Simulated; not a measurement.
# Charge state −1 of V_O-C_P in YPO4 (I4_1/amd), part 2 of 2

One charge state (−1) of a complex in YPO4 (I4_1/amd), run in a cell of 48 host atoms with 1 site emptied and C put on another atom's site.

Plane-wave PAW DFT, PBEsol; relaxation and single points of a defect supercell at fixed charge in a uniform background.

So far: Starting point; Relaxing the atoms, PBEsol.

## (3) Levels and charges at this geometry

Level of this step: plane-wave PAW DFT, PBEsol; single point of a charged defect supercell on the structure relaxed with PBEsol.

This run also reports how far each state near the gap is spread.

Contents of qm1.point/input.yaml:

```yaml
crystal:
  checkpoint: "../qm1.relax.run"
  host: checkpoint
total_charge: -1
basis:
  ecutwfc: 420
  xc_grid: 2
hamiltonian:
  xc: pbesol
kpoints:
  mp_grid: { grid: [1, 1, 1] }
scf:
  occupations: { method: fixed }
  max_iter: 60
output:
  forces: true
  eigenvalues: true
  charged_corrections:
    epsilon: [3.21, 3.21, 3.63]
    static_epsilon: [8.66, 8.66, 9.87]
    defect_position: [0.791602, 0.378926, 0.208398]
  eigenstates: { localisation: true }
  populations: true
  band_densities: [{ bands: [v1, v1] }, { bands: [c1, c1] }]
  write_density: true
  write_potential: true
  volumetric_format: npy
checkpoint:
  read: "../qm1.relax.run"
  write: "../qm1.point.run"
  compress: false
  write_wavefunctions: false
  write_every: 100000
```

On the command line:

```sh
$ dft run input.yaml --threads 2 --pin off --max-ram 3768MiB --backend cpu --events-out ev --progress --plain --runs-dir out
```

Numbers of over 12 decimals in the logs are rounded to 6 here.

Output:

```text
[...]
crystal.checkpoint: the structure is that of <dir>, a `relax` run, at its step 7: its result, under pbesol at a charge of -1 e; 47 atoms read, 0 with a starting moment; crystal.structure_sha256 for this input is
[...]
Crystal: 47 atoms, lattice volume = 570.072 Å³
Basis set: ecut = 420 eV, 11153 PW (Γ), exchange–correlation on 128×128×144 points (8 copies of the dense FFT grid, shifted against one another)
Bands: 204, of which v1, the nominal top of the filled ones, is band 157 counted from 1 (156 counted from 0)
Symmetry: 1 space group operations
[...]
k-points: 1
[...]
SCF iter   1: F=—  HF=-53225.330362 eV  |F-HF|=—  |Δ(HF+E_count)|=         —  Δρ=4.14e-6  dr2=7.56e-8  ethr=7.61e-11  ⟨swp⟩=3.0  Hψ=497  notcnv=0
[...]
SCF iter   2: F=-53225.330362 eV  HF=-53225.330362 eV  |F-HF|=3.87e-9  |Δ(HF+E_count)|=   3.37e-9  Δρ=1.64e-6  dr2=1.49e-8  ethr=2.41e-11  ⟨swp⟩=11.0  Hψ=1256  notcnv=0
SCF 1 converged in 2 iterations: F = -53225.330362 eV  dr2 = 1.49e-8
[...]
SCF converged after 2 iterations
Free energy (F): -53225.330362 eV
[...]
Internal energy: -53225.330362 eV  (E = F + TS)
E sigma→0 (E₀):  -53225.330362 eV
Fermi energy:    9.569686 eV
[...]
--- Forces (eV/Å), atoms counted from 1 ---
  atom   1  Y      0.00009488    -0.00003305     0.00135382
  atom   2  Y      0.00044139     0.00298983     0.00197817
  atom   3  Y      0.00079816    -0.00006994    -0.00010573
  [... 3 atoms left out ...]
  atom   7  Y      0.00368737    -0.00005886    -0.00309937
  [... 4 atoms left out ...]
  atom  12  C     -0.00130755    -0.00021778    -0.00539793
  [... 6 atoms left out ...]
  atom  19  O     -0.00031286     0.00059219     0.00110959
  atom  20  O     -0.00023255    -0.00291745     0.00261996
  [... 6 atoms left out ...]
  atom  27  O     -0.00197053    -0.00048423    -0.00379999
  [... 2 atoms left out ...]
  atom  30  O     -0.00029694     0.00265323     0.00219719
  atom  31  O     -0.00014831    -0.00026509     0.00109656
  [... 4 atoms left out ...]
  atom  36  O      0.00129134    -0.00502985    -0.00024640
  [... 6 atoms left out ...]
  atom  43  O      0.00017326     0.00442457    -0.00043179
  [... 4 atoms left out ...]
  max |Σ_I F_I| component: 3.14e-5 eV/Å
[...]
F Makov-Payne    = n/a  (the rows are of the electrons' constant alone; dft place-levels tells what screens the charge)
[...]
--- Band table (eV) ---
[...]
--- Löwdin populations: 47 sites ---
  site symbol       q [e]
     0      Y      9.8467
     1      Y      9.8479
     2      Y      9.8797
  [... 3 atoms left out ...]
     6      Y      9.9029
  [... 4 atoms left out ...]
    11      C      3.7330
  [... 6 atoms left out ...]
    18      O      6.7253
    19      O      6.7344
  [... 6 atoms left out ...]
    26      O      6.4953
  [... 2 atoms left out ...]
    29      O      6.7344
    30      O      6.7253
  [... 4 atoms left out ...]
    35      O      6.5248
  [... 6 atoms left out ...]
    42      O      6.5249
  [... 4 atoms left out ...]
  spilling = 0.010648 (of n_electrons = 314.000000)
--- Band densities, each state counted as filled ---
  window                                       electrons  max residual (eV)  cut levels
  bands: [v1, v1]                               2.000000             3.3e-9           0
  bands: [c1, c1]                               2.000000             2.2e-4           0
```

It took 5 s on 2 threads of Arm Neoverse V2, shared host; peak memory 0.7 GiB.

From eigenstates.tsv, first k-point; energies on the run's zero. The participation number counts the atoms that a state is spread over, of 47; bands count from 0.

```
spin  band  energy (eV)  occupation  participation  largest share on  share
both   151        6.132        2.00            4.6               O27   0.39
both   152        6.360        2.00            8.3               O21   0.18
both   153        6.508        2.00            4.7               O27   0.32
both   154        6.768        2.00            3.2               O36   0.40
both   155        7.065        2.00            4.1               O36   0.29
both   156        9.570        2.00            5.2               C12   0.39
both   157       12.130        0.00           20.7                Y3   0.15
both   158       12.206        0.00            6.7                Y3   0.34
both   159       12.268        0.00            9.2                Y6   0.22
both   160       12.484        0.00            9.2                Y1   0.29
both   161       12.548        0.00           15.5                Y5   0.18
```

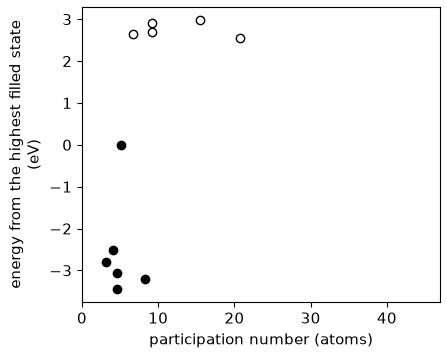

States next to the filling edge at the first k-point: energy against spread. Filled marks are occupied, open marks empty.

Under PBEsol at the zone centre alone, the highest filled state is spread over 5 of 47 atoms, and the lowest empty one, 2.56 eV above it, is spread over 21 of 47 atoms.

Löwdin populations of the atoms near the centre, and their excess over far atoms of the same element, which can also hold differences between inequivalent host sites (the log counts sites from 0):

```
atom  distance from the centre (Å)  electrons  excess
 C12                          0.75      3.733       -
 O27                          1.80      6.495  -0.239
 O43                          1.86      6.525  -0.209
 O36                          1.86      6.525  -0.209
  Y7                          2.45      9.903   0.068
  Y3                          3.06      9.880   0.045
 O30                          3.09      6.734   0.000
 O20                          3.09      6.734   0.000
```

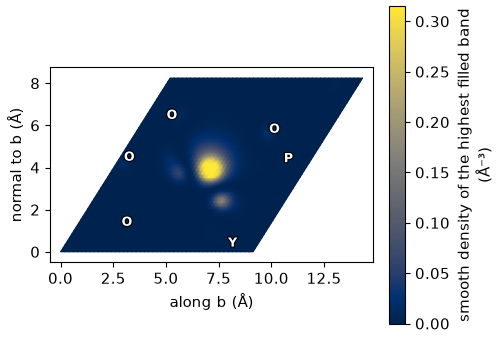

Smooth density of the highest filled band in the bc plane at fractional x = 0.792, through the centre, with atoms of Y and P and O within 0.45 Å of it.

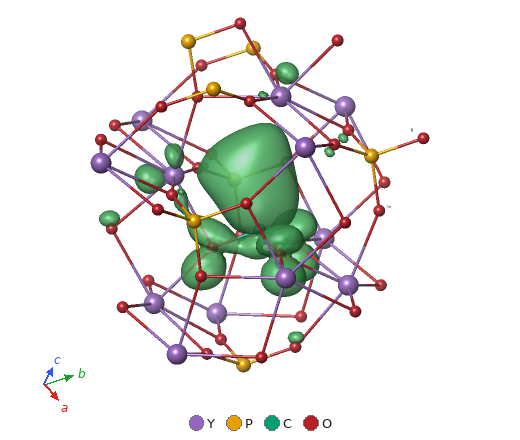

Surface of smooth density of the highest filled band = 0.023 Å⁻³, which holds about 70 % of the integral of its size. Atoms within 5.5 Å of the centre are drawn.

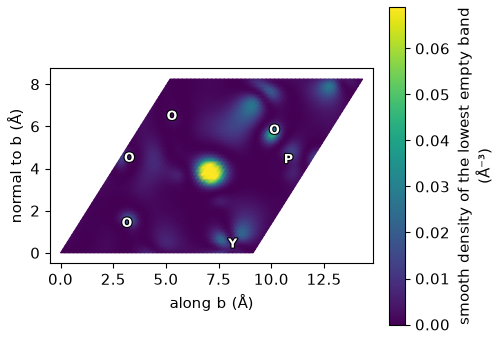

Smooth density of the lowest empty band in the bc plane at fractional x = 0.792, through the centre, with atoms of Y and P and O within 0.45 Å of it.

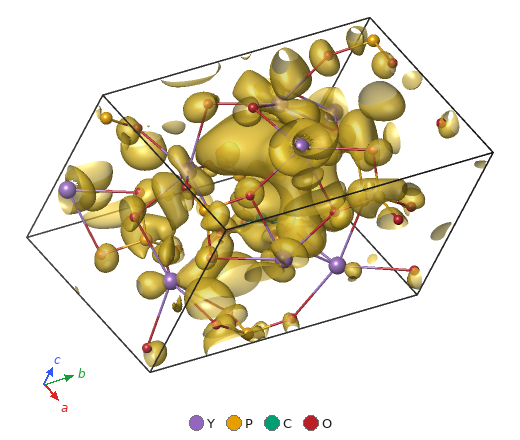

Surface of smooth density of the lowest empty band = 0.0063 Å⁻³, which holds about 70 % of the integral of its size. Bonds to atoms that aren't drawn are left out.

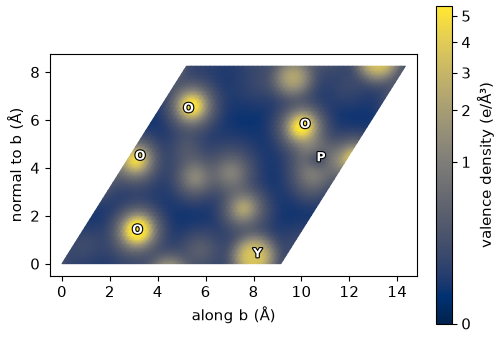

Valence density in the bc plane at fractional x = 0.792, through the centre, with atoms of Y and P and O within 0.45 Å of it. It is the smooth field of the valence electrons, not physical close to the nuclei. The colour scale is stretched toward low values.

From the caveats of place-levels on the PBEsol run of this state at the zone centre alone, each cut to its opening words:

- charge −1: how wide its charge is, is not read beside other atoms or cores, and a band state would take no correction
- charge −1: its only k-point is the zone centre, where a defect's energies can be off by tenths of an eV or more
- charge −1: its alignment with the host at atomic sites is doubtful: the mean over the far sites moves by +0.0909 eV from their farther parts to their nearer, more than [...]
- charge −1: the far atoms show a dipole or second moment of the defect's charge, for which the correction takes or leaves out 0.15 eV: further moments aren't read, and the [...]

## (4) Summary of results

```yaml
charge: −1
total_moment: none, the run has no spin polarisation
energy_gained_in_the_first_finished_relaxation_of_this_state_as_set_up: 2.51 eV, from the randomly displaced start
largest_displacement_from_the_ideal_sites: 0.16 Å
atoms_nearest_to_the_centre: C 0.75, O 1.80, O 1.86, O 1.86, Y 2.45, Y 3.06, O 3.09, O 3.09 Å
correction_by_place_levels_image_charge_and_alignment_pbesol: 0.60 eV
highest_filled_state_at_the_first_k_point: spread over 5 of 47 atoms
lowest_empty_state_at_the_first_k_point: 2.56 eV above it, spread over 21 of 47 atoms
```

**Reading.** At charge −1 the cell relaxes by 2.51 eV from its start (a figure that depends in part on that start) in its first finished relaxation; after the last one (PBEsol) atoms stand up to 0.16 Å from the ideal sites; at the first k-point the highest filled state is spread over 5 of 47 atoms and the lowest empty one lies 2.56 eV above it. place-levels (PBEsol) holds charge −1 at 0 μB (lowest) and 2 μB (1.28 eV over the lowest), and puts (0/−1) at 4.26 eV above the valence top, with a gap of 6.08 eV. The energy fell by 2.512 eV from the randomly displaced start; against the sites as typed, Y7 ends farthest off, by 0.16 Å, once the mean shift is taken out. Limits: sampling at the zone centre alone can move energies of charged and open-shell states by tenths of an eV or more in cells of this size; PBEsol makes the gap too small and tends to spread out bound carriers.

[Logs are printed without paths, hosts, clocks, repeated set-up lines and the standing remarks that a program may print on its own settings, such as how far it seeks lower states.]

[Hosts, paths, dates, database ids (printed as entryN), source tags and the programs' standing remarks are cut or masked in the printed files.]

[A defect's name tells the site on which it was built; relaxed atoms can leave that site.]

[For some hosts the program warned that the k-mesh of the response run may be too coarse for force constants and the static dielectric constant; such warnings are not shown here.]
